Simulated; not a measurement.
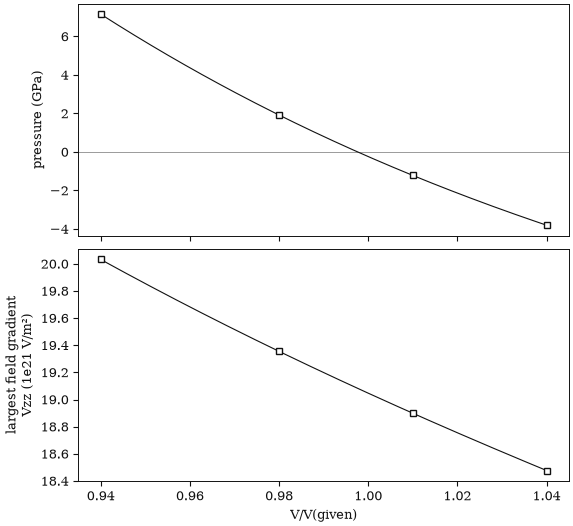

The picture above shows the pressure and largest field gradient Vzz against V/V(given) for ZrHg₃, space group Pm-3m (No. 221).

Cell as given: a = 4.365 Å, b = 4.365 Å, c = 4.365 Å, α = 90.00°, β = 90.00°, γ = 90.00°; 4 atoms.

Computed with an electronic-structure code: periodic Kohn-Sham DFT of a crystal at fixed atoms, scaled to the stated factor times the given cell; pressure positive in compression. Level: PBEsol, no spin-orbit coupling.

method all-electron PAW; relativity scalar; k mesh 8×8×8; occupations Fermi–Dirac; smearing width 0.05 eV; nucleus Gaussian.

V(given) is 20.79 Å³/atom.

> Read off the course of the pressure.

It falls from 7.2 GPa at V/V(given) 0.94 to −3.8 GPa at 1.04, and changes sign near 1.00.

> Read off the course of the largest field gradient Vzz.

It falls from 20.032 1e21 V/m² at V/V(given) 0.94 to 18.477 1e21 V/m² at 1.04.

Caveats: field gradient without spin-orbit coupling on heavy atoms; no gap: field gradients move with the k mesh; no spin-orbit coupling on heavy atoms.

Time and hardware: 4 timed runs behind this (inputs of 4 atoms) took 25 to 28 s of wall time each, on one thread of Arm Neoverse V1. Launch command: `dft run input.yaml --threads 1 --pin off --max-ram 4096MiB --backend cpu --events-out ev --progress --plain --runs-dir out`. The hosts were shared with other jobs. The program was a development build.
